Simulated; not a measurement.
# X-ray emission from the valence band of 1T-ZrS₂ monolayer

1T-ZrS₂ monolayer; a = 3.630 Å in the plane. Calculated with the PBEsol functional (a plane-wave cutoff of 420 eV and 12 × 12 × 1 k-points). Each emission line was made from the density of states around the emitting atom, broadened by 0.2 eV (Gaussian, full width) and by the core hole's lifetime, without transition matrix elements; energies count from the valence-band top, not from the core level.

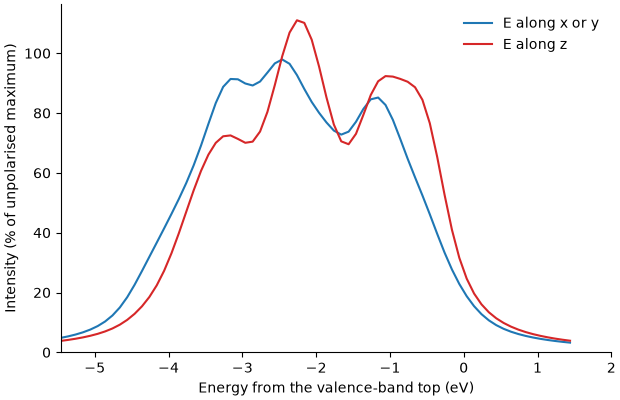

Peaks of over 60 % of a curve's maximum lie at −3.2, −2.5 and −1.2 eV with E along x or y; −3.2, −2.3 and −1.1 eV with E along z. The S K-beta line shows p states of S, and light polarised along an axis picks the p orbitals that point along it. The difference between the curves is the anisotropy of these orbitals in the crystal.

Run time: 3.8 s on 4 threads of Arm Neoverse V1, shared host (SCF, states at listed k-points and DOS, PBEsol, ZrS2, 3 atoms, k-mesh 12×12×1, cutoff 420 eV).
